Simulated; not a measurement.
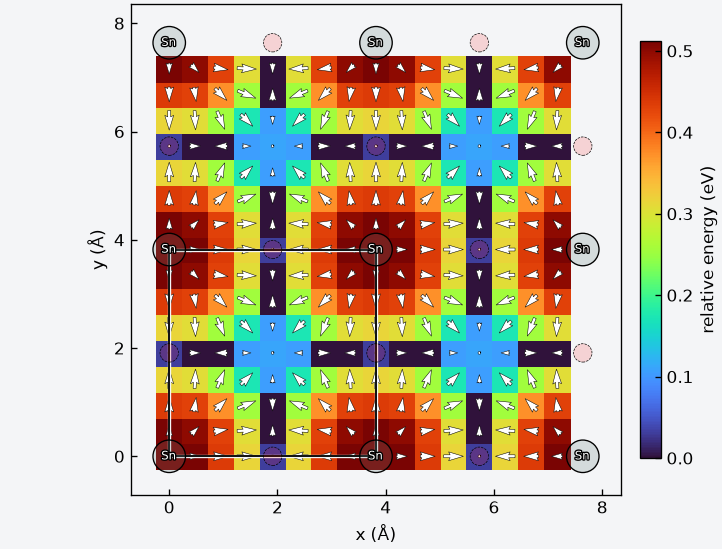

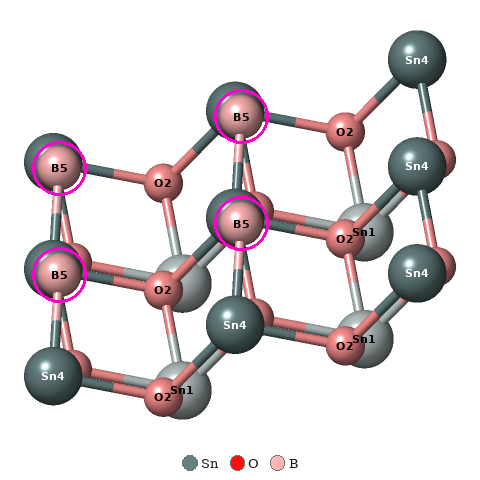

Energy landscape of B on a two-dimensional sheet of SnO (4 atoms of substrate and one adsorbate in a 1 × 1 cell). B is moved over the surface cell; relaxed at each place: the height of the adsorbate's atoms; substrate rigid; the origin of the map has the adsorbate above Sn4. Places are given modulo a cell vector. The map is drawn in real space over the plane of the surface. The scan uses an 8 × 8 grid; 15 points were computed and 49 follow by symmetry. All energies are given in eV relative to the lowest grid point. The relaxed height changes by up to 0.9 Å between neighbouring points. The magnetic moment jumps between some neighbouring points. With one adsorbate in each 1 × 1 cell, its nearest image is 3.8 Å away, so neighbouring adsorbates interact. Level of theory: DFT PBE+D3(BJ), scalar-relativistic, plane waves, PAW. Settings: cutoff 420 eV, k-mesh 7×7×1, gaussian smearing 0.05 eV, spin-polarised.

Drawn: one coloured cell a grid point, arrows along the force (downhill), their lengths compressed, labelled circles for the atoms of the top layer and small ones for the second layer, the outline of one cell of the 2 × 2 shown. The second picture is the structure at the lowest point; rings mark the moved atoms.

**Where are the lowest and the highest points?**

The lowest grid point is at (1/8, 4/8) of the cell vectors [nearest 1 O at 2.27 Å and 2 Sn at 2.23 Å]. The same energy is found at (4/8, 1/8) of the cell vectors [nearest 1 O at 2.27 Å and 2 Sn at 2.23 Å]; (4/8, 7/8) of the cell vectors [nearest 1 O at 2.27 Å and 2 Sn at 2.23 Å]; (7/8, 4/8) of the cell vectors [nearest 1 O at 2.27 Å and 2 Sn at 2.23 Å]. The highest grid point, (0/8, 1/8) of the cell vectors [nearest 1 Sn at 2.47 Å], lies 0.512 eV above the lowest. At the lowest point the adsorbate has 1 O at 2.27 Å and 2 Sn at 2.23 Å as nearest neighbours, at the highest 1 Sn at 2.47 Å. Its relaxed height above the top atom is 1.04 Å at the lowest and 2.42 Å at the highest point.

The input of one point:

```yaml
crystal:
  lattice:
    - [3.820152794, 0.0002954407, 0.0]
    - [-0.0003145368, 3.8201527924, 0.0]
    - [0.0, 0.0, 17.8630375347]
  atoms:
    - { symbol: Sn, position: [0.9999452848, 0.9999452848, 0.2239260816] }
    - { symbol: O, position: [0.9999461022, 0.4999461022, 0.2900692985] }
    - { symbol: O, position: [0.4999461022, 0.9999461022, 0.2900692985] }
    - { symbol: Sn, position: [0.4999452848, 0.4999452848, 0.3562125155] }
    - { symbol: B, position: [0.6249452848, 0.9999452848, 0.4099099139], spin: 1.0 }
basis:
  ecutwfc: 420
kpoints:
  mp_grid: { grid: [7, 7, 1] }
hamiltonian:
  xc: pbe
  pseudopotentials: { kind: paw, paw: { folder: soft_1 } }
  dispersion: d3bj
scf:
  occupations: { method: gaussian, width: 0.05 }
output:
  forces: true
  eigenvalues: true
  populations: true
magnetization:
  spin_polarized: true
relax:
  adjacent_minimum: "off"
  f_tol: 0.025
  max_steps: 16
  constraints: [{ sites: [0, 1, 2, 3] }, { sites: [4], fix: xy }]
efield:
  axis: 3
  dipole_correction: true
  ramp_width: 0.04
```

Each point was launched as `dft run input.yaml --threads 1 --pin off --max-ram 3072MiB --backend cpu --events-out ev --progress --plain --runs-dir out`. The whole map (15 points run) took 28 min on 1 thread of AMD EPYC 7R43 64-Core Processor (Zen 3), with other jobs on the host.
